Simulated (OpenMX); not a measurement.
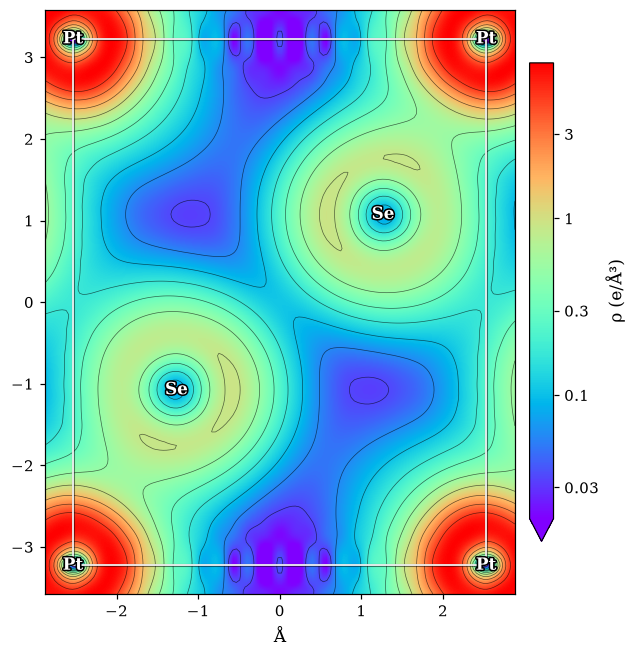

*PtSe₂. Valence pseudo-density on the (110) plane of the conventional cell.*

Space group P-3m1; not relaxed (largest force 0.8 eV/Å).

The calculation used OpenMX 3.8.5, Kohn-Sham DFT of a periodic cell, PBE, spin-orbit coupling, OpenMX 2013 PBE set.

Q: What do the fields say about this system?

A:
- Atoms in the plane: Pt and Se.
- Pt–Se (2.49 Å): the density is about 0.57 e/Å³ at the midpoint.
- The density dies away to nearly zero in the voids.

Time and hardware: a run of the PBE band structure with spin-orbit coupling behind this (3 atoms in its input) needed 7 min of wall time on one thread of Arm Neoverse V1. The host was shared with other jobs, which can slow a run.
